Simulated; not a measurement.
# Energy along a hop: V_O in Li₅SbO₅

An O vacancy in Li₅SbO₅ (C2/m), in a supercell of 88 atoms. A path for an O atom between two relaxed sites was found by the nudged elastic band method with five images, the highest of which climbs to the saddle (PBEsol). Points are images; the line only guides the eye.

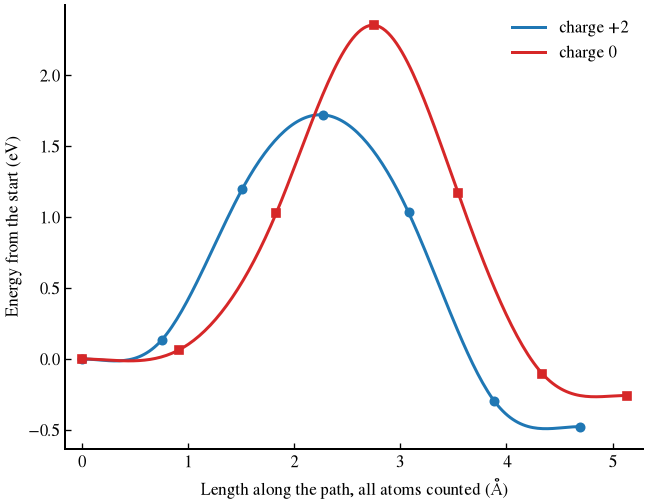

The hop is easiest in charge state +2 and hardest in 0. The barrier in charge state +2 is 1.72 eV forwards and 2.20 eV back; the end lies 0.48 eV below the start. At the highest image the moving O atom is 1.72 Å from its nearest neighbour, a Li atom, against 1.93 Å at the start. The barrier in charge state 0 is 2.35 eV forwards and 2.61 eV back; the end lies 0.26 eV below the start. With an assumed attempt frequency of 10¹³ per second, that means practically no hops at 300 K in charge state +2. Charged cells stand in a uniform background. The host's structure is taken as given; whether Li₅SbO₅ has it at room conditions isn't tested.

Unless a measurement is named, the values are calculated.

What the underlying runs cost (nudged elastic band, PBEsol, Li40Sb8O39, 87 atoms, k-mesh 1×1×1, cutoff 420 eV), all on 1 × NVIDIA GB200 (shared by up to 2 runs) with 32 threads of Arm Neoverse V2, shared host:

| charge | wall time |
| --- | --- |
| +2 | 27 s |
| 0 | 34 s |
